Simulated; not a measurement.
# AlNH₃ (quartet): one geometry, many settings at distance Al1–H4 along a hydrogen transfer = 1.586 Å

What do other methods and options give for AlNH₃ (quartet) at this geometry, and how long do they take?

Computed with an electronic-structure code, Gaussian basis. Level: the settings change from run to run.

13 further runs of the same task are left out: 9 for a known fault of the program, 4 that didn't finish.

### 1 The system

The geometry derives from fragments relaxed apart (PBE0/def2-TZVP) and kept rigid, so it is no stationary point. A hydrogen atom is moved between rigid fragments.

5 atoms, charge 0, spin multiplicity 4.

Atoms are counted from 1 here; the program's logs count them from 0.

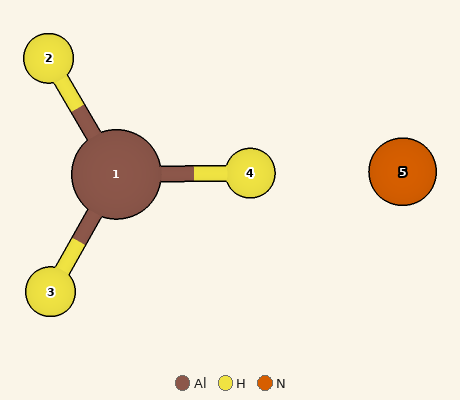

The structure; aluminium brown, hydrogen yellow, nitrogen orange; atoms are numbered from 1 in the order of the file.

Coordinates:

```xyz
5
charge 0, multiplicity 4
Al   -1.07917    0.00000    0.00000
H    -1.87210    1.37338    0.00000
H    -1.87210   -1.37338    0.00000
H     0.50667    0.00000    0.00000
N     2.31182    0.00000    0.00000
```

### 2 BCCD on ROHF/6-31G

in.yaml

```yaml
crystal:
  periodic: [false, false, false]
  atoms:
    - {symbol: Al, position_ang: [-1.079175, 0.000000, 0.000000]}
    - {symbol: H, position_ang: [-1.872099, 1.373384, 0.000000]}
    - {symbol: H, position_ang: [-1.872099, -1.373384, 0.000000]}
    - {symbol: H, position_ang: [0.506672, 0.000000, 0.000000]}
    - {symbol: N, position_ang: [2.311825, 0.000000, 0.000000]}
basis:
  gaussian: {orbitals: 6-31G}
magnetization: {spin_polarized: false, initial_magnetization: 3}
correlation: {method: bccd, electrons: outside_noble_gas}
```

Command:

```bash
> dft run in.yaml --threads 1 --pin off --events-out ev --progress --plain --max-ram 2393MiB
```

The program printed:

```text
Functional definition: HF
  name "HF"
  cite "Fock, Z. Phys. 61, 126 (1930) doi:10.1007/BF01340294"
  parent pbe
  exchange = exact_x
  correlation = 0
366 factors; integrals over basis functions are off by at most 1.5e-4 eV
mean field evaluation 1: about -8105.6839 eV, gradient 1.0e1 eV
mean field evaluation 2: about -8105.7088 eV, gradient 1.0e1 eV
mean field evaluation 4: about -8107.5486 eV, gradient 2.1e0 eV
mean field evaluation 8: about -8107.6254 eV, gradient 2.8e-1 eV
mean field evaluation 16: about -8105.6839 eV, gradient 1.0e1 eV
mean field -8107.62667304 eV, -297.9497846876 hartree, gradient 6.2e-7 eV, S^2 3.750000; 0 other end points of the search recorded, 0 dependent functions left out
mean field evaluation 32: about -8107.7315 eV, gradient 5.7e-4 eV
6 core orbitals not correlated: weight in the atoms' cores, before any rotation towards them, 1.000 or more for the frozen orbitals, at most 0.000 for the correlated occupied ones
reference -8107.62667304 eV, -297.9497846876 hartree; 7, 4 occupied and 15, 18 virtual orbitals, 366 factors
second order -1.94613673 eV of doubles, -0.06450824 eV of singles
cycle   1  -2.50505406 eV  change   -4.9e-1 eV  update   5.7e-2
cycle   2  -2.72255339 eV  change   -2.2e-1 eV  update   2.4e-2
cycle   3  -2.72708648 eV  change   -4.5e-3 eV  update   6.7e-3
cycle   4  -2.72683967 eV  change    2.5e-4 eV  update   3.0e-3
cycle   5  -2.72681475 eV  change    2.5e-5 eV  update   1.4e-3
cycle   6  -2.72650271 eV  change    3.1e-4 eV  update   4.8e-4
cycle   7  -2.72663648 eV  change   -1.3e-4 eV  update   2.0e-4
cycle   8  -2.72672301 eV  change   -8.7e-5 eV  update   1.1e-4
cycle   9  -2.72669133 eV  change    3.2e-5 eV  update   4.2e-5
cycle  10  -2.72670301 eV  change   -1.2e-5 eV  update   1.5e-5
cycle  11  -2.72670512 eV  change   -2.1e-6 eV  update   6.1e-6
Total energy: -8110.35337816 eV, -298.0499892524 hartree
```

Wall time 0.45 s (1 thread of Arm Neoverse V2, shared host).

From the report: correlation -2.7267 eV; largest double amplitude 0.04.

### 3 CCSD(T) on ROHF/6-31G*

Changes to in.yaml since step 2:

```diff
@@ -9,4 +9,5 @@
 basis:
-  gaussian: {orbitals: 6-31G}
+  gaussian: {orbitals: "6-31G*"}
 magnetization: {spin_polarized: false, initial_magnetization: 3}
-correlation: {method: bccd, electrons: outside_noble_gas}
+correlation: {method: ccsd_t, electrons: all}
+accuracy: high
```

Same command.

The program printed, cut to the lines that bear on the results:

```text
Functional definition: HF
  name "HF"
  cite "Fock, Z. Phys. 61, 126 (1930) doi:10.1007/BF01340294"
  parent pbe
[...]
755 factors; integrals over basis functions are off by at most 3.9e-9 eV
[...]
mean field -8108.38624783 eV, -297.9776985462 hartree, gradient 4.8e-8 eV, S^2 3.750000; 0 other end points of the search recorded, 0 dependent functions left out
[...]
reference -8108.38624783 eV, -297.9776985462 hartree; 13, 10 occupied and 27, 30 virtual orbitals, 755 factors
second order -3.83224905 eV of doubles, -0.06991655 eV of singles
cycle   1  -4.60339529 eV  change   -7.0e-1 eV  update   6.0e-2
[...]
cycle  22  -4.87394763 eV  change   3.2e-10 eV  update   1.8e-9
perturbative correction -0.06440462 eV, -0.0023668262 hartree
Total energy: -8113.32460009 eV, -298.1591796442 hartree
```

It took 2.5 s on 1 thread of Arm Neoverse V2, shared host.

From the report: correlation -4.9384 eV; T1 0.013; largest double amplitude 0.03.

### 4 CASCI(7,6)/6-31G

Changes to in.yaml since step 3:

```diff
@@ -9,5 +9,5 @@
 basis:
-  gaussian: {orbitals: "6-31G*"}
+  gaussian: {orbitals: 6-31G}
 magnetization: {spin_polarized: false, initial_magnetization: 3}
-correlation: {method: ccsd_t, electrons: all}
+correlation: {active_space: {window: {electrons: 7, orbitals: 6}, fixed_orbitals: true}}
 accuracy: high
```

The command is unchanged.

The program printed:

```text
Functional definition: HF
  name "HF"
  cite "Fock, Z. Phys. 61, 126 (1930) doi:10.1007/BF01340294"
  parent pbe
  exchange = exact_x
  correlation = 0
636 factors; integrals over basis functions are off by at most 3.6e-9 eV
mean field evaluation 1: about -8105.6681 eV, gradient 1.0e1 eV
mean field evaluation 2: about -8105.7032 eV, gradient 1.0e1 eV
mean field evaluation 4: about -8107.5490 eV, gradient 2.1e0 eV
mean field evaluation 8: about -8107.6255 eV, gradient 2.8e-1 eV
mean field evaluation 16: about -8107.6268 eV, gradient 1.2e-8 eV
mean field -8107.62682501 eV, -297.9497902723 hartree, gradient 1.6e-8 eV, S^2 3.750000; 0 other end points of the search recorded, 0 dependent functions left out
reference -8107.62682501 eV, -297.9497902723 hartree; 13, 10 occupied and 15, 18 virtual orbitals, 636 factors
state -8107.63233168 eV, -297.9499926386 hartree
Total energy: -8107.63233168 eV, -297.9499926386 hartree
```

Wall time 0.24 s (1 thread of Arm Neoverse V2, shared host).

From the report: 24 determinants; active occupations 2.00, 2.00, 1.00, 1.00, 1.00, 0.00.

### 5 CASSCF(3,8)/6-31G

Changes to in.yaml since step 4:

```diff
@@ -11,3 +11,3 @@
 magnetization: {spin_polarized: false, initial_magnetization: 3}
-correlation: {active_space: {window: {electrons: 7, orbitals: 6}, fixed_orbitals: true}}
+correlation: {active_space: {window: {electrons: 3, orbitals: 8}}}
 accuracy: high
```

The command is unchanged.

The program printed:

```text
Functional definition: HF
  name "HF"
  cite "Fock, Z. Phys. 61, 126 (1930) doi:10.1007/BF01340294"
  parent pbe
  exchange = exact_x
  correlation = 0
636 factors; integrals over basis functions are off by at most 3.6e-9 eV
mean field evaluation 1: about -8105.6681 eV, gradient 1.0e1 eV
mean field evaluation 2: about -8105.7032 eV, gradient 1.0e1 eV
mean field evaluation 4: about -8107.5490 eV, gradient 2.1e0 eV
mean field evaluation 8: about -8107.6255 eV, gradient 2.8e-1 eV
mean field evaluation 16: about -8107.6268 eV, gradient 1.2e-8 eV
mean field -8107.62682501 eV, -297.9497902723 hartree, gradient 1.6e-8 eV, S^2 3.750000; 0 other end points of the search recorded, 0 dependent functions left out
reference -8107.62682501 eV, -297.9497902723 hartree; 13, 10 occupied and 15, 18 virtual orbitals, 636 factors
state -8107.92431756 eV, -297.9607229217 hartree
Total energy: -8107.92431756 eV, -297.9607229217 hartree
```

Wall time 6.5 s (1 thread of Arm Neoverse V2, shared host).

From the report: 56 determinants; active occupations 1.00, 1.00, 1.00, 0.00, 0.00, 0.00, 0.00, 0.00.

### 6 The runs in one table

```tsv
level	correlated	functions	energy (eV)	time
BCCD on ROHF/6-31G	outside noble gas	28	-8110.3534	0.45 s
CCSD(T) on ROHF/6-31G*	all	40	-8113.3246	2.5 s
CASCI(7,6)/6-31G		28	-8107.6323	0.24 s
CASSCF(3,8)/6-31G		28	-8107.9243	6.5 s
```

### 7 What came out

```
quantity                     value
    runs                         4
quickest  CASCI(7,6)/6-31G, 0.24 s
 slowest  CASSCF(3,8)/6-31G, 6.5 s
```

In words: Total energies in different bases, with other cores or another treatment of relativity can't be set against each other. CASSCF(3,8)/6-31G took 27 times as long as CASCI(7,6)/6-31G; the jobs differ in more than the method.
